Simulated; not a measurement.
## V_Si-H in SiO2 (P3_121), charge +1

How does the lattice of SiO2 (P3_121) respond to V_Si-H at charge +1, and which states lie at the filling edge? The model is a cell of 72 host atoms with 1 Si taken out and 1 H put in.

Method: plane-wave PAW DFT, r2SCAN; relaxation and single points of a defect supercell at fixed charge in a uniform background.

### Step 1. The structure

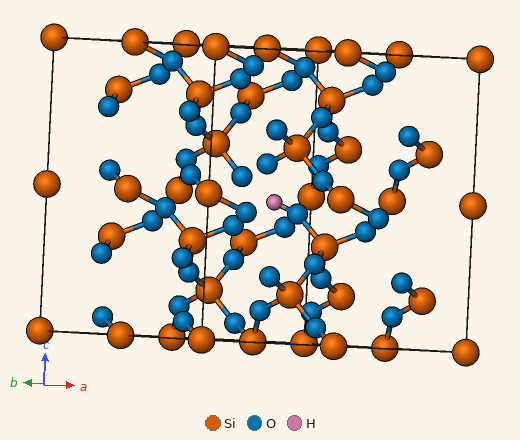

Start, viewed slightly off an axis; silicon orange, oxygen blue, hydrogen pink. Bonds to atoms that aren't drawn are left out. Some periodic images of atoms are drawn too.

The cell holds 72 atoms: 23 Si, 48 O and 1 H. Cell: a = 9.842 Å, b = 9.842 Å, c = 10.833 Å, α = 90.0°, β = 90.0°, γ = 120.0°. It derives from SiO2 (space group P3_121). Nearest the centre at fractional (0.266, 0.266, 0.500): H72 at 0.61 Å, O9 at 1.61 Å, O13 at 1.61 Å, O15 at 1.62 Å, O4 at 1.62 Å, Si29 at 3.06 Å, Si37 at 3.06 Å, Si11 at 3.06 Å. The cell carries charge +1.

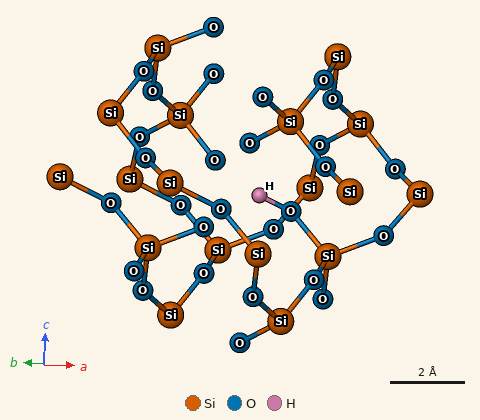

The atoms within 5 Å of the centre.

Coordinates:

```xyz
72
Lattice="9.8422 0.0000 0.0000 -4.9211 8.5236 0.0000 0.0000 0.0000 10.8331" Properties=species:S:1:pos:R:3 pbc="T T T"
Si    1.3066    2.2631    0.0000
Si   -1.1539    1.9987    3.6110
Si    2.3079    0.0000    1.8055
O     0.3072    1.7610    4.2497
O     0.7818    3.6474    0.6387
O    -1.0891    3.1152    2.4442
O     1.3715    1.1466    1.1668
O     3.2424    0.6144    2.9723
O     2.7678    2.5008    4.7778
Si   -1.1539    1.9987    9.0276
Si    2.3079    0.0000    7.2220
O     0.3072    1.7610    9.6663
O     0.7818    3.6474    6.0552
O    -1.0891    3.1152    7.8608
O     1.3715    1.1466    6.5833
O     3.2424    0.6144    8.3889
O     2.7678    2.5008   10.1944
Si   -1.1539    6.5249    0.0000
Si   -3.6145    6.2605    3.6110
Si   -0.1527    4.2618    1.8055
O    -2.1533    6.0228    4.2497
O    -1.6787    7.9092    0.6387
O    -3.5496    7.3770    2.4442
O    -1.0891    5.4084    1.1668
O     0.7818    4.8762    2.9723
O     0.3072    6.7626    4.7778
Si   -1.1539    6.5249    5.4165
Si   -3.6145    6.2605    9.0276
Si   -0.1527    4.2618    7.2220
O    -2.1533    6.0228    9.6663
O    -1.6787    7.9092    6.0552
O    -3.5496    7.3770    7.8608
O    -1.0891    5.4084    6.5833
O     0.7818    4.8762    8.3889
O     0.3072    6.7626   10.1944
Si    6.2277    2.2631    0.0000
Si    3.7672    1.9987    3.6110
Si    7.2290    0.0000    1.8055
O     5.2283    1.7610    4.2497
O     5.7029    3.6474    0.6387
O     3.8320    3.1152    2.4442
O     6.2926    1.1466    1.1668
O     8.1635    0.6144    2.9723
O     7.6889    2.5008    4.7778
Si    6.2277    2.2631    5.4165
Si    3.7672    1.9987    9.0276
Si    7.2290    0.0000    7.2220
O     5.2283    1.7610    9.6663
O     5.7029    3.6474    6.0552
O     3.8320    3.1152    7.8608
O     6.2926    1.1466    6.5833
O     8.1635    0.6144    8.3889
O     7.6889    2.5008   10.1944
Si    3.7672    6.5249    0.0000
Si    1.3066    6.2605    3.6110
Si    4.7684    4.2618    1.8055
O     2.7678    6.0228    4.2497
O     3.2424    7.9092    0.6387
O     1.3715    7.3770    2.4442
O     3.8320    5.4084    1.1668
O     5.7029    4.8762    2.9723
O     5.2283    6.7626    4.7778
Si    3.7672    6.5249    5.4165
Si    1.3066    6.2605    9.0276
Si    4.7684    4.2618    7.2220
O     2.7678    6.0228    9.6663
O     3.2424    7.9092    6.0552
O     1.3715    7.3770    7.8608
O     3.8320    5.4084    6.5833
O     5.7029    4.8762    8.3889
O     5.2283    6.7626   10.1944
H     1.8617    2.3532    5.1734
```

The host's dielectric constants go in as inputs: (2.49, 2.49, 2.52) for the electrons alone, (4.64, 4.64, 4.86) with the ions, computed on the host (DFPT, PBEsol, on the r2SCAN cell), and a cell off the functional's own equilibrium shifts the ionic part.

The cell's shortest repeat is 9.8 Å.

### Step 2. Relaxation, r2SCAN

Each atom starts 0.05 Å or so off its site in a random direction. Forces are taken at one point at (¼, ¼, ¼). The cell holds 1 electron fewer than the neutral one, with a uniform background that keeps it neutral on the whole.

A first try with fixed occupations did not converge (169 cycles in all, 3 min). This run has a Fermi–Dirac width of 0.01 eV.

Contents of qp1.relax_smeared/input.yaml:

```yaml
crystal:
  lattice:
    - [4.92110207, 0.0, 0.0]
    - [-2.46055103, 4.2617994, 0.0]
    - [0.0, 0.0, 5.41653476]
  atoms:
    - { symbol: Si, position: [0.53102872, 0.53102872, 0.0] }
    - { symbol: Si, position: [0.0, 0.46897128, 0.66666667] }
    - { symbol: Si, position: [0.46897128, 0.0, 0.33333333] }
    - { symbol: O, position: [0.26903805, 0.413213, 0.78458424] }
    - { symbol: O, position: [0.586787, 0.85582505, 0.11791757] }
    - { symbol: O, position: [0.14417495, 0.73096195, 0.4512509] }
    - { symbol: O, position: [0.413213, 0.26903805, 0.21541576] }
    - { symbol: O, position: [0.73096195, 0.14417495, 0.5487491] }
    - { symbol: O, position: [0.85582505, 0.586787, 0.88208243] }
  supercell: [2, 2, 2]
  defects:
    - { vacancy: 9 }
    - { interstitial: { symbol: H, position: [0.327192, 0.276084, 0.477557] } }
total_charge: 1
basis:
  ecutwfc: 500
  xc_grid: 2
hamiltonian:
  xc: r2scan
  pseudopotentials: { kind: paw, paw: { folder: soft_1 } }
kpoints:
  mp_grid: { grid: [1, 1, 1], shift: [0.25, 0.25, 0.25] }
scf:
  occupations: { method: fermi_dirac, width: 0.01 }
  max_iter: 100
output:
  forces: true
  charged_corrections:
    epsilon: [2.49, 2.49, 2.52]
    static_epsilon: [4.64, 4.64, 4.86]
    defect_position: [0.265514, 0.265514, 0.5]
relax:
  f_tol: 0.02
  max_steps: 80
  random_displacement: { amplitude: 0.05, seed: 6451 }
checkpoint:
  write: "../qp1.relax_smeared.run"
  compress: false
  write_wavefunctions: true
  write_every: 100000
```

Started as:

```console
$ dft run input.yaml --threads 4 --pin off --max-ram 15073MiB --backend cpu --events-out ev --progress --plain --runs-dir out
```

Numbers of over 12 decimals in the logs are rounded to 6 here.

Log:

```text
[... repeated set-up lines and file paths are left out, and long positions are rounded to six places ...]
Engine: dft, aarch64-unknown-linux-gnu
Pseudopotentials: kind: paw
Pseudopotential: Si, paw, valence charge 4, recommended cutoff 500 eV (meta_gga), soft_1/Si.paw
Pseudopotential: O, paw, valence charge 6, recommended cutoff 500 eV (meta_gga), soft_1/O.paw
Pseudopotential: H, paw, valence charge 1, recommended cutoff 500 eV (meta_gga), soft_1/H.paw
Functional definition: r2SCAN
  parameter k0 = 0.174
  parameter k1 = 0.065
  parameter a1 = 4.9479
  exchange = r2scan_x(k0 = k0, k1 = k1, a1 = a1)
  correlation = r2scan_c
Crystal: 72 atoms, lattice volume = 908.797 Å³
Basis set: ecut = 500 eV, 23025 PW (Γ), exchange–correlation on 144×144×160 points (8 copies of the dense FFT grid, shifted against one another)
Bands: 262, of which v1, the nominal top of the filled ones, is band 190 counted from 1 (189 counted from 0)
Symmetry: 1 space group operations
k-points: 1
Non-local potential: Si, projectors of the file, l = 0: 2, l = 1: 2, l = 2: 1
Non-local potential: O, projectors of the file, l = 0: 2, l = 1: 2, l = 2: 1
Non-local potential: H, projectors of the file, l = 0: 2, l = 1: 1
PAW form: soft (Blöchl's): semilocal exchange-correlation on the pseudo side does not see the compensation charge
PAW frozen core: Si, regenerated for the run's functional (the file was generated under x = pbe(κ = 0.804, μ = 0.219515), c = pbe(β = 0.066725))
PAW frozen core: O, regenerated for the run's functional (the file was generated under x = pbe(κ = 0.804, μ = 0.219515), c = pbe(β = 0.066725))
PAW one-centre angular grid: Si, 302 points (default); XC on 160 Gauss nodes
PAW one-centre angular grid: O, 302 points (default); XC on 160 Gauss nodes
PAW one-centre angular grid: H, 302 points (default); XC on 160 Gauss nodes
Initial density: superposition of atomic densities (chi_scale 0.1, normalization cell, long waves kept (reshape's long-wave potential 0.26 eV rms))
Initial wavefunctions: pseudopotential atomic-orbital guess
Functional: x = r2scan, c = r2scan; τ floored in thin density (d = 2e-4 eV/Å³)
SCF iter   1: F=—  HF=-42117.265817 eV  |F-HF|=—  |Δ(HF+E_count)|=         —  Δρ=1.37e-1  dr2=1.59e2  dr2_τ=1.67e1  ethr=3.10e-3  ⟨swp⟩=6.0  Hψ=1167  notcnv=0  defer=41
preconditioner: auto → Resta (q_TF=auto, 2.359 Å⁻¹)  ε∞=2.6  [insulator: Δε(μ)=0.307 eV  Ē_g=18.981 eV  σ=0.010 eV  W_gap=1.00  n_scr=212 (ndim 8)  ℏωp=24.0 eV  f_vac=0.008  D(μ)=0.00/eV (n_scr^D=0)  ε∞_Penn≈2.6]
SCF iter   2: F=—  HF=-42085.622704 eV  |F-HF|=—  |Δ(HF+E_count)|=    3.16e1  Δρ=8.10e-2  dr2=6.87e1  dr2_τ=6.75e0  ethr=3.10e-3  ⟨swp⟩=4.0  Hψ=647  notcnv=0  defer=66
SCF iter   3: F=—  HF=-42086.089082 eV  |F-HF|=—  |Δ(HF+E_count)|=   4.66e-1  Δρ=5.96e-2  dr2=3.74e1  dr2_τ=3.20e0  ethr=3.10e-3  ⟨swp⟩=3.0  Hψ=646  notcnv=0  defer=66
SCF iter   4: F=—  HF=-42088.584245 eV  |F-HF|=—  |Δ(HF+E_count)|=    2.50e0  Δρ=7.01e-2  dr2=5.84e1  dr2_τ=3.61e0  ethr=3.10e-3  ⟨swp⟩=2.0  Hψ=498  notcnv=0  defer=66
SCF iter   5: F=—  HF=-42086.072392 eV  |F-HF|=—  |Δ(HF+E_count)|=    2.51e0  Δρ=6.45e-2  dr2=5.84e1  dr2_τ=2.46e0  ethr=3.10e-3  ⟨swp⟩=3.0  Hψ=348  notcnv=0  defer=66
SCF iter   6: F=—  HF=-42084.269654 eV  |F-HF|=—  |Δ(HF+E_count)|=    1.80e0  Δρ=3.37e-2  dr2=1.40e1  dr2_τ=8.23e-1  ethr=3.10e-3  ⟨swp⟩=2.0  Hψ=453  notcnv=0  defer=66
SCF iter   7: F=—  HF=-42083.860420 eV  |F-HF|=—  |Δ(HF+E_count)|=   4.09e-1  Δρ=3.70e-2  dr2=1.99e1  dr2_τ=7.88e-1  ethr=3.10e-3  ⟨swp⟩=2.0  Hψ=329  notcnv=0  defer=66
SCF iter   8: F=—  HF=-42084.078678 eV  |F-HF|=—  |Δ(HF+E_count)|=   2.18e-1  Δρ=3.10e-2  dr2=1.55e1  dr2_τ=5.16e-1  ethr=3.10e-3  ⟨swp⟩=2.0  Hψ=303  notcnv=0  defer=66
SCF iter   9: F=—  HF=-42083.933573 eV  |F-HF|=—  |Δ(HF+E_count)|=   1.45e-1  Δρ=2.44e-2  dr2=8.34e0  dr2_τ=1.45e-1  ethr=3.10e-3  ⟨swp⟩=1.0  Hψ=196  notcnv=0  defer=66
SCF iter  10: F=—  HF=-42083.854748 eV  |F-HF|=—  |Δ(HF+E_count)|=   7.88e-2  Δρ=2.00e-2  dr2=5.10e0  dr2_τ=1.81e-1  ethr=2.19e-3  ⟨swp⟩=2.0  Hψ=197  notcnv=0  defer=66
SCF iter  11: F=—  HF=-42083.797771 eV  |F-HF|=—  |Δ(HF+E_count)|=   5.70e-2  Δρ=2.62e-2  dr2=8.93e0  dr2_τ=3.50e-1  ethr=1.34e-3  ⟨swp⟩=1.0  Hψ=302  notcnv=0  defer=66
SCF iter  12: F=—  HF=-42083.678940 eV  |F-HF|=—  |Δ(HF+E_count)|=   1.19e-1  Δρ=1.02e-2  dr2=8.54e-1  dr2_τ=1.04e-1  ethr=1.34e-3  ⟨swp⟩=1.0  Hψ=196  notcnv=0  defer=66
SCF iter  13: F=—  HF=-42083.686430 eV  |F-HF|=—  |Δ(HF+E_count)|=   7.49e-3  Δρ=1.50e-2  dr2=3.37e0  dr2_τ=1.13e-1  ethr=2.25e-4  ⟨swp⟩=2.0  Hψ=197  notcnv=0  defer=66  recentre
SCF iter  14: F=—  HF=-42083.696305 eV  |F-HF|=—  |Δ(HF+E_count)|=   9.88e-3  Δρ=1.69e-2  dr2=4.19e0  dr2_τ=1.78e-1  ethr=2.25e-4  ⟨swp⟩=1.0  Hψ=196  notcnv=0  defer=66
SCF iter  15: F=—  HF=-42083.641940 eV  |F-HF|=—  |Δ(HF+E_count)|=   5.44e-2  Δρ=1.13e-2  dr2=1.51e0  dr2_τ=6.01e-2  ethr=2.25e-4  ⟨swp⟩=1.0  Hψ=196  notcnv=0  defer=66
SCF iter  16: F=—  HF=-42083.644563 eV  |F-HF|=—  |Δ(HF+E_count)|=   2.62e-3  Δρ=7.77e-3  dr2=8.76e-1  dr2_τ=4.18e-2  ethr=2.25e-4  ⟨swp⟩=1.0  Hψ=196  notcnv=0  defer=66
SCF iter  17: F=—  HF=-42083.642465 eV  |F-HF|=—  |Δ(HF+E_count)|=   2.10e-3  Δρ=8.87e-3  dr2=9.88e-1  dr2_τ=1.99e-2  ethr=2.25e-4  ⟨swp⟩=1.0  Hψ=196  notcnv=0  defer=66
SCF iter  18: F=—  HF=-42083.627476 eV  |F-HF|=—  |Δ(HF+E_count)|=   1.50e-2  Δρ=1.98e-3  dr2=4.14e-2  dr2_τ=2.42e-3  ethr=2.25e-4  ⟨swp⟩=1.0  Hψ=196  notcnv=0  defer=66
SCF iter  19: F=—  HF=-42083.634393 eV  |F-HF|=—  |Δ(HF+E_count)|=   6.92e-3  Δρ=5.35e-3  dr2=2.80e-1  dr2_τ=1.29e-2  ethr=1.09e-5  ⟨swp⟩=3.0  Hψ=349  notcnv=0  defer=66
SCF iter  20: F=—  HF=-42083.626955 eV  |F-HF|=—  |Δ(HF+E_count)|=   7.44e-3  Δρ=5.00e-3  dr2=3.20e-1  dr2_τ=9.46e-3  ethr=1.09e-5  ⟨swp⟩=2.0  Hψ=306  notcnv=0  defer=66
SCF iter  21: F=—  HF=-42083.625932 eV  |F-HF|=—  |Δ(HF+E_count)|=   1.02e-3  Δρ=4.15e-3  dr2=2.20e-1  dr2_τ=9.63e-3  ethr=1.09e-5  ⟨swp⟩=1.0  Hψ=196  notcnv=0  defer=66
SCF iter  22: F=—  HF=-42083.623892 eV  |F-HF|=—  |Δ(HF+E_count)|=   2.04e-3  Δρ=9.61e-4  dr2=1.30e-2  dr2_τ=2.69e-3  ethr=1.09e-5  ⟨swp⟩=1.0  Hψ=196  notcnv=0  defer=66
SCF iter  23: F=—  HF=-42083.623906 eV  |F-HF|=—  |Δ(HF+E_count)|=   1.46e-5  Δρ=1.08e-3  dr2=1.72e-2  dr2_τ=5.48e-4  ethr=3.42e-6  ⟨swp⟩=1.0  Hψ=196  notcnv=0  defer=66
SCF iter  24: F=—  HF=-42083.623768 eV  |F-HF|=—  |Δ(HF+E_count)|=   1.38e-4  Δρ=7.97e-4  dr2=8.08e-3  dr2_τ=5.22e-4  ethr=3.42e-6  ⟨swp⟩=1.0  Hψ=196  notcnv=0  defer=66
SCF iter  25: F=—  HF=-42083.624459 eV  |F-HF|=—  |Δ(HF+E_count)|=   6.91e-4  Δρ=4.59e-4  dr2=2.52e-3  dr2_τ=3.99e-5  ethr=2.13e-6  ⟨swp⟩=1.0  Hψ=196  notcnv=0  defer=66
[...]
relax step  17: F+E_penalty+E_count = -42088.29099202 eV  Δ(F+E_penalty+E_count) = -3.777e-2 eV  max|allowed force component| = 3.706e-1 eV/Å  Δτ_max = 0.0966 Å  (15 SCF iters, accepted)
relax step  18: F+E_penalty+E_count = -42088.28914104 eV  Δ(F+E_penalty+E_count) = +1.851e-3 eV  max|allowed force component| = 2.451e-1 eV/Å  Δτ_max = 0.1000 Å  (13 SCF iters, dr2 threshold 4.45e-5 eV, rejected (line search))
relax step  19: F+E_penalty+E_count = -42088.29965687 eV  Δ(F+E_penalty+E_count) = -8.665e-3 eV  max|allowed force component| = 1.683e-1 eV/Å  Δτ_max = 0.0426 Å  (11 SCF iters, accepted)
relax step  20: F+E_penalty+E_count = -42088.29852499 eV  Δ(F+E_penalty+E_count) = +1.132e-3 eV  max|allowed force component| = 1.163e-1 eV/Å  Δτ_max = 0.0500 Å  (8 SCF iters, dr2 threshold 5.83e-6 eV, rejected (line search))
relax step  21: F+E_penalty+E_count = -42088.30215133 eV  Δ(F+E_penalty+E_count) = -2.494e-3 eV  max|allowed force component| = 6.017e-2 eV/Å  Δτ_max = 0.0245 Å  (10 SCF iters, accepted)
relax step  22: F+E_penalty+E_count = -42088.30280113 eV  Δ(F+E_penalty+E_count) = -6.498e-4 eV  max|allowed force component| = 2.091e-2 eV/Å  Δτ_max = 0.0187 Å  (7 SCF iters, dr2 threshold 4.63e-7 eV, accepted)
SCF iter   1: F=—  HF=-42088.301296 eV  |F-HF|=—  |Δ(HF+E_count)|=         —  Δρ=6.38e-4  dr2=3.13e-3  dr2_τ=1.75e-2  ethr=4.35e-6  ⟨swp⟩=6.0  Hψ=735  notcnv=0  defer=66
SCF iter   2: F=—  HF=-42088.302453 eV  |F-HF|=—  |Δ(HF+E_count)|=   1.16e-3  Δρ=5.74e-4  dr2=2.31e-3  dr2_τ=2.10e-4  ethr=8.23e-7  ⟨swp⟩=2.0  Hψ=479  notcnv=0  defer=66
SCF iter   3: F=—  HF=-42088.302369 eV  |F-HF|=—  |Δ(HF+E_count)|=   8.42e-5  Δρ=2.95e-4  dr2=5.56e-4  dr2_τ=3.77e-5  ethr=6.07e-7  ⟨swp⟩=1.0  Hψ=196  notcnv=0  defer=66
SCF iter   4: F=—  HF=-42088.302346 eV  |F-HF|=—  |Δ(HF+E_count)|=   2.28e-5  Δρ=5.80e-5  dr2=2.57e-5  dr2_τ=1.48e-6  ethr=1.46e-7  ⟨swp⟩=1.0  Hψ=196  notcnv=0  defer=66
SCF iter   5: F=—  HF=-42088.303091 eV  |F-HF|=—  |Δ(HF+E_count)|=   7.44e-4  Δρ=2.06e-5  dr2=4.02e-6  dr2_τ=7.56e-8  ethr=6.75e-9  ⟨swp⟩=2.0  Hψ=320  notcnv=0  defer=66
SCF iter   6: F=—  HF=-42088.303090 eV  |F-HF|=—  |Δ(HF+E_count)|=   2.20e-7  Δρ=7.68e-6  dr2=8.11e-7  dr2_τ=1.77e-8  ethr=1.06e-9  ⟨swp⟩=2.0  Hψ=386  notcnv=0  defer=66
SCF iter   7: F=—  HF=-42088.303090 eV  |F-HF|=—  |Δ(HF+E_count)|=   1.18e-7  Δρ=4.23e-6  dr2=2.00e-7  dr2_τ=5.81e-9  ethr=2.13e-10  ⟨swp⟩=2.0  Hψ=338  notcnv=0  defer=66
SCF iter   8: F=-42088.303090 eV  HF=-42088.303090 eV  |F-HF|=3.73e-8  |Δ(HF+E_count)|=   2.73e-8  Δρ=2.05e-6  dr2=4.52e-8  dr2_τ=1.00e-9  ethr=2.63e-11  ⟨swp⟩=5.0  Hψ=789  notcnv=0
SCF 23 converged in 8 iterations: F = -42088.303090 eV  dr2 = 4.52e-8
relax step  23: F+E_penalty+E_count = -42088.30309018 eV  Δ(F+E_penalty+E_count) = -2.890e-4 eV  max|allowed force component| = 1.373e-2 eV/Å  Δτ_max = 0.0095 Å  (8 SCF iters, accepted)
NSCF: frozen V_eff on 1 k-points
the band table was solved once a step of the walk had ended and its energy, with any forces and stress, was formed, with the checks that follow a solve (1253 applications of the Hamiltonian). They found nothing against the state; [...]
iter 1 solved again at ethr=1.19e-11 eV; its pass at ethr=3.10e-3 eV (dr2=4.53e-8 eV) is discarded
SCF iter   1: F=—  HF=-42088.303090 eV  |F-HF|=—  |Δ(HF+E_count)|=         —  Δρ=2.05e-6  dr2=4.51e-8  dr2_τ=1.00e-9  ethr=1.19e-11  ⟨swp⟩=1.0  Hψ=730  notcnv=0
SCF iter   2: F=-42088.303090 eV  HF=-42088.303090 eV  |F-HF|=2.09e-8  |Δ(HF+E_count)|=   4.15e-9  Δρ=1.63e-6  dr2=2.52e-8  dr2_τ=5.89e-10  ethr=1.19e-11  ⟨swp⟩=3.0  Hψ=624  notcnv=0
SCF 24 converged in 2 iterations: F = -42088.303090 eV  dr2 = 2.52e-8
NSCF: frozen V_eff on 1 k-points
the band table was solved once a step of the walk had ended and its energy, with any forces and stress, was formed, with the checks that follow a solve (929 applications of the Hamiltonian). They found nothing against the state; [...]
SCF converged after 2 iterations
Free energy (F): -42088.303090 eV
Harris-Foulkes:  -42088.303090 eV  (|F-HF|=2.09e-8)
Internal energy: -42088.301600 eV  (E = F + TS)
E sigma→0 (E₀):  -42088.302345 eV
Entropy (-TS):   -0.001490 eV (-0.021 meV/atom)
Fermi energy:    2.001327 eV
--- Per-component energies (eV) ---
  E_band       = -2021.649286
  E_kinetic    = 9331.859956
  E_local      = -23666.581589  (includes V_loc(G=0)·N_el)
  E_nonlocal   = 2967.965297
  E_hartree    = 8687.600604
  E_xc         = -4658.926467
  E_vxc        = -6159.233980  (∫ρ·V_xc dr)
  E_paw        = -19878.242908  (= ΣΔE_a)
  E_vpaw       = -2258.055327  (= ΣTr[D̂ρ^β])
  E_aug_tail   = 0.013461  (compensation charges beyond the density's cutoff)
  E_vtau       = 387.184593  (kinetic-family band-sum trace: ∫τ·v_τ [+ j·A + Jᵃ·Aᵃ] dr)
  E_ewald      = -14868.698818
  E_core_change = -3.291135  (= ΣΔE_core)
  E_smearing   = -0.001490  (= −TS)
  E_closure    = -0.000000  (closes the sum)
  E_deformation_potential = 11.607853  (in the stress; not in F)
  Σ components = -42088.303090   (vs F -42088.303090, Δ=0.00e0)
--- Forces (eV/Å), atoms counted from 1 ---
  atom   1  Si    -0.00075365     0.00602320     0.00056499
  atom   2  Si     0.00604130    -0.00992257     0.00405663
  [... 1 atom left out ...]
  atom   4  O      0.00365414    -0.00421619    -0.00185652
  [... 4 atoms left out ...]
  atom   9  O     -0.00446380     0.00216723     0.01271248
  [... 1 atom left out ...]
  atom  11  Si    -0.01372223    -0.00580105    -0.00826278
  [... 1 atom left out ...]
  atom  13  O      0.00471445     0.00004323     0.00334341
  [... 1 atom left out ...]
  atom  15  O      0.00528671    -0.00009270    -0.00039370
  [... 13 atoms left out ...]
  atom  29  Si    -0.00685549     0.00147597    -0.00071440
  [... 7 atoms left out ...]
  atom  37  Si    -0.00766193    -0.00184714    -0.01197419
  [... 6 atoms left out ...]
  atom  44  O     -0.00248837     0.00004473    -0.00639071
  [... 27 atoms left out ...]
  atom  72  H      0.00267490    -0.00151353    -0.00289670
  max |Σ_I F_I| component: 1.22e-3 eV/Å
--- Charged-cell corrections in eV (Makov–Payne, q = +1.000 e, ε = [4.640, 4.640, 4.860]) ---
  F (periodic)     = -42088.303090  (uncorrected; the corrections below are reported, never added to it)
  E_corr1          = +0.447975  (monopole, q²α_M/2ε̄L, of the cell on which ε is isotropic)
  F Makov-Payne    = -42087.855116  (F + E_corr1; no measured alignment; for a localised charge, not one spread in a band: unchecked)
  no potential alignment in this run, which stands beside a crystal: run the host's input off dft write-host-input, and read the two finished runs by dft place-levels (neither reads a slab, a wire or a sheet, whose cell leaves a vacuum)
--- Band table (eV) ---
  k-point 0: bands = ["-22.0883", "-18.3940", "-18.2844", "-18.2209", [... 254 left out ...] "14.6437", "14.6918", "14.7321", "14.7654"]
--- Relaxed structure (23 steps of the walk, 20 accepted, 0 SCFs on fresh bases) ---
  F+E_penalty+E_count = -42088.30309018 eV   max|allowed force component| = 1.373e-2 eV/Å
  atoms:
    - { symbol: Si, position: [0.255178, 0.256701, 0.001364] }
    - { symbol: Si, position: [0.012464, 0.260029, 0.354505] }
    [... 1 atom left out ...]
    - { symbol: O, position: [0.165040, 0.269715, 0.454615] }
    [... 4 atoms left out ...]
    - { symbol: O, position: [0.449668, 0.306071, 0.434326] }
    [... 1 atom left out ...]
    - { symbol: Si, position: [0.230835, -0.003993, 0.664517] }
    [... 1 atom left out ...]
    - { symbol: O, position: [0.255378, 0.406489, 0.516155] }
    [... 1 atom left out ...]
    - { symbol: O, position: [0.230678, 0.151156, 0.610632] }
    [... 13 atoms left out ...]
    - { symbol: Si, position: [0.216173, 0.481343, 0.652360] }
    [... 7 atoms left out ...]
    - { symbol: Si, position: [0.501759, 0.227040, 0.327594] }
    [... 6 atoms left out ...]
    - { symbol: O, position: [0.922070, 0.303980, 0.452342] }
    [... 27 atoms left out ...]
    - { symbol: H, position: [0.372389, 0.245000, 0.498309] }
```

Run time: 7.7 min. Hardware: 4 threads of Arm Neoverse V2, shared host; peak memory 2.1 GiB.

(Part 1 of 2 ends here.)

[Logs are printed without paths, hosts, clocks, repeated set-up lines and the standing remarks that a program may print on its own settings, such as how far it seeks lower states.]

[Hosts, paths, dates, database ids (printed as entryN), source tags and the programs' standing remarks are cut or masked in the printed files.]

[A defect's name tells the site on which it was built; relaxed atoms can leave that site.]

[For some hosts the program warned that the k-mesh of the response run may be too coarse for force constants and the static dielectric constant; such warnings are not shown here.]
